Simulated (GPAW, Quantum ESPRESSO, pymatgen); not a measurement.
# Which functional reproduces the cell of Titanium?, part 2 of 2

A determination of Titanium (Acta Geologica Sinica 87 1275 2013; from the Crystallography Open Database) has the symmetry P6_3/mmc by its coordinates and, in the standard setting, a = 2.9500 Å, c = 4.6860 Å; the temperature isn't stated. Of 1 other database entry left by a screen for date, conditions and known doubts (one for each paper, copies merged, outliers from papers on other subjects dropped), 1 agrees within 0.3 % on the edges; its volume differs by -0.1 %. An edge of 2.9536 Å at 298 K is reported in arxiv:2402.07147. The database also has entries of this formula in Im-3m, Fm-3m and P6/mmm, which weren't examined. The calculations give a static lattice, without the thermal and zero-point expansion that the measured cell holds, so a cell somewhat smaller than measured can be the better one. How near does each level of theory come, and at what cost?

Plane-wave DFT relaxations.

So far, conv a (Å): step 2 (PBE, the base run (Quantum ESPRESSO, GBRV 1.5 ultrasoft)) 2.94; step 3 (LDA GBRV ultrasoft, pseudo files Ti: ti_lda_v1.4.uspp.F.UPF) 2.86; step 4 (vdW-DF-cx) 2.90; step 5 (rVV10 GBRV ultrasoft) 2.94.

**6. rev-vdW-DF2**

Level of this step: DFT, rev-vdW-DF2, plane waves, GBRV 1.5 ultrasoft potentials, scalar-relativistic, no spin, cell and ions relaxed at zero pressure, no thermal or zero-point expansion (Quantum ESPRESSO).

rev-vdW-DF2 pairs the second vdW-DF kernel with a softer exchange; it runs on the PBE potentials.

File pw.in:

```
&control
  calculation = 'vc-relax'
  pseudo_dir = './'
  outdir = './tmp'
  disk_io = 'none'
  tstress = .true.
  tprnfor = .true.
  forc_conv_thr = 3.89e-04
  etot_conv_thr = 1.0e-4
  nstep = 60
/
&system
  ibrav = 0
  nat = 2
  ntyp = 1
  ecutwfc = 40
  ecutrho = 240
  occupations = 'smearing'
  smearing = 'fd'
  degauss = 0.00367
  input_dft = 'vdw-df2-b86r'
/
&electrons
  conv_thr = 1.0e-08
  mixing_beta = 0.4
  electron_maxstep = 120
/
&ions
/
&cell
  press_conv_thr = 0.15
/
ATOMIC_SPECIES
  Ti 47.867 ti_pbe_v1.4.uspp.F.UPF
CELL_PARAMETERS angstrom
  2.95000000 0.00000000 0.00000000
  -1.47500000 2.55477494 0.00000000
  0.00000000 0.00000000 4.68600000
ATOMIC_POSITIONS crystal
  Ti 0.33333333 0.66666667 0.25000000
  Ti 0.66666667 0.33333333 0.75000000
K_POINTS automatic
  13 13 7 0 0 0
```

Launch:

```
$ OMP_NUM_THREADS=1 mpirun -n 4 pw.x -nk 4 -in pw.in > pw.x.log
```

The program printed:

```text
[banner, memory and clock lines left out]
Program PWSCF v.7.5 starts

          URL

     IMPORTANT: XC functional enforced from input :
     Exchange-correlation= VDW-DF2-B86R
                           (   1   4  26   0   2   0   0)
     Any further DFT definition will be discarded
     Please, verify this is what you really want

     Message from routine setup:
     using ibrav=0 with symmetry is DISCOURAGED, use correct ibrav instead

[...]
-0.00000000  -0.00000000  -0.00000045           -0.00       -0.00       -0.07

     Message from routine punch:
     Nothing written, as per user request (disk_io='none')

     [... timings left out ...]
Note: The following floating-point exceptions are signalling: IEEE_UNDERFLOW_FLAG
Note: The following floating-point exceptions are signalling: IEEE_UNDERFLOW_FLAG
Note: The following floating-point exceptions are signalling: IEEE_UNDERFLOW_FLAG
Note: The following floating-point exceptions are signalling: IEEE_UNDERFLOW_FLAG
[key lines of the parts left out:]
!    total energy              =    -238.57474721 Ry
the Fermi energy is    13.6963 ev
convergence has been achieved in  11 iterations
```

Run time: 58 s. Hardware: 4 MPI ranks of Arm Neoverse V1, shared host; peak memory 0.33 GiB; 3.8 min of CPU time.

Conventional cell: a = 2.9127 Å (-1.27 %), c = 4.6185 Å (-1.44 %); volume 16.966 Å³ an atom.

rev-vdW-DF2: volume error -3.9 %, against -1.5 % for PBE; the edges move by 0.87 % at most.

**7. PBE (GPAW)**

PBE is run once more in GPAW, as an independent check.

An ASE script drives it: GPAW 26.7.0, plane waves to 700 eV, k-mesh 13×13×7, Fermi–Dirac 0.05 eV, symmetry fixed, BFGS on atoms and cell to 0.01 eV/Å.

Launch:

```
$ OMP_NUM_THREADS=1 mpirun -n 4 gpaw python run.py > run.log
```

The program printed:

```text
Step     Time          Energy          fmax
BFGS:    0 --:--:--      -13.394058        0.259292
BFGS:    1 --:--:--      -13.395077        0.196928
BFGS:    2 --:--:--      -13.394972        0.012706
BFGS:    3 --:--:--      -13.395002        0.013505
BFGS:    4 --:--:--      -13.395105        0.008397
converged: True
cell: [  2.93524   2.93524   4.64831  90.       90.      120.     ]
pressure (GPa): -0.037
```

Conventional cell: a = 2.9352 Å (-0.50 %), c = 4.6483 Å (-0.80 %); volume 17.341 Å³ an atom.

PBE (GPAW): volume error -1.8 %, against -1.5 % for PBE; the edges move by 0.10 % at most.

**8. PBE-D3(BJ)**

Semilocal functionals miss long-range dispersion, so an attractive term is added, which should shrink the cell.

pw.in: that of step 6 with these lines changed.

```diff
@@ -20,3 +20,5 @@
   degauss = 0.00367
-  input_dft = 'vdw-df2-b86r'
+  vdw_corr = 'dft-d3'
+  dftd3_version = 4
+  dftd3_threebody = .false.
 /
```

Launch:

```
$ OMP_NUM_THREADS=1 mpirun -n 4 pw.x -nk 4 -in pw.in > pw.x.log
```

The program printed:

```text
[banner, memory and clock lines left out]
Program PWSCF v.7.5 starts

          URL

     Message from routine setup:
     using ibrav=0 with symmetry is DISCOURAGED, use correct ibrav instead

     G-vector sticks info

     bravais-lattice index     =            0
     lattice parameter (alat)  =       5.5747  a.u.
     unit-cell volume          =     238.3272 (a.u.)^3
     number of atoms/cell      =            2
[...]
0.00000000   0.00000000   0.00000012            0.00        0.00        0.02

     Message from routine punch:
     Nothing written, as per user request (disk_io='none')

     [... timings left out ...]
Note: The following floating-point exceptions are signalling: IEEE_UNDERFLOW_FLAG
Note: The following floating-point exceptions are signalling: IEEE_UNDERFLOW_FLAG
Note: The following floating-point exceptions are signalling: IEEE_UNDERFLOW_FLAG
Note: The following floating-point exceptions are signalling: IEEE_UNDERFLOW_FLAG
[key lines of the parts left out:]
!    total energy              =    -238.59244037 Ry
the Fermi energy is    14.2369 ev
convergence has been achieved in  13 iterations
```

Run time: 32 s. Hardware: 4 MPI ranks; peak memory 0.29 GiB; 2.1 min of CPU time.

Conventional cell: a = 2.8857 Å (-2.18 %), c = 4.5780 Å (-2.30 %); volume 16.507 Å³ an atom.

PBE-D3(BJ): volume error -6.5 %, against -1.5 % for PBE; the edges move by 1.79 % at most.

**9. Side by side**

| run | Δa (%) | Δc (%) | c/a | ΔV (%) | wall time |
| --- | --- | --- | --- | --- | --- |
| PBE | -0.40 | -0.71 | 1.5835 | -1.5 | 37 s |
| LDA | -3.01 | -2.98 | 1.5890 | -8.7 | 42 s |
| vdW-DF-cx | -1.63 | -1.84 | 1.5851 | -5.0 | 58 s |
| rVV10 | -0.46 | -0.64 | 1.5857 | -1.6 | 40 s |
| rev-vdW-DF2 | -1.27 | -1.44 | 1.5857 | -3.9 | 58 s |
| PBE (GPAW) | -0.50 | -0.80 | 1.5836 | -1.8 | - |
| PBE-D3(BJ) | -2.18 | -2.30 | 1.5865 | -6.5 | 32 s |

The measured c/a is 1.5885. Quantum ESPRESSO times are on 4 MPI ranks of Arm Neoverse V1, shared host.

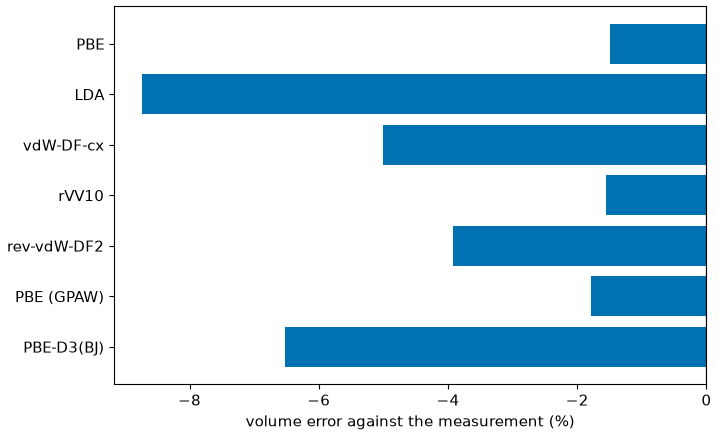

Volume error of each run; bars to the left are cells smaller than measured.

**10. What came out**

```
measured volume                            : 17.658 Å³ an atom
range over the levels shown, base settings : -8.7 to -1.5 %
a, PBE                                     : 2.9383 Å (measured 2.9500 Å)
c, PBE                                     : 4.6527 Å (measured 4.6860 Å)
```

**Reading.** Among the levels shown here at base settings, second runs of a level in another program or with other potentials apart, nearest the measured volume is PBE (-1.5 %) and furthest LDA (-8.7 %). Thermal and zero-point motion add to the measured volume, from a few tenths of a percent in stiff or open networks to a few percent in soft salts, soft metals and crystals of the lightest elements, and a static lattice lacks it, so the fair target lies somewhat below the measured value, by an amount that wasn't calculated. The order among levels that lie close together is therefore not settled, and convergence was looked at for the base level at most. Even PBE lies below the measured volume. Dispersion changes the volume by -5.0 points in PBE-D3(BJ). PBE (GPAW) lands -0.3 points from the PBE run in Quantum ESPRESSO; its own cutoff and mesh weren't tested. Among the Quantum ESPRESSO levels shown, wall times run from 32 s (PBE-D3(BJ)) to 58 s (vdW-DF-cx); they depend on the number of relaxation steps and on a shared host as well as on the functional. The series held 12 more runs that this account leaves out, of which 2 used unsound settings on purpose. Further levels at base settings are among them, so «nearest», «furthest» and the ranges hold for the levels shown alone.

[Logs are printed without paths, hosts, clocks, repeated set-up lines and the standing remarks that a program may print on its own settings, such as how far it seeks lower states.]

[Hosts, paths, dates, database ids (printed as entryN), source tags and the programs' standing remarks are cut or masked in the printed files.]

[Quantum ESPRESSO's closing line is left out.]
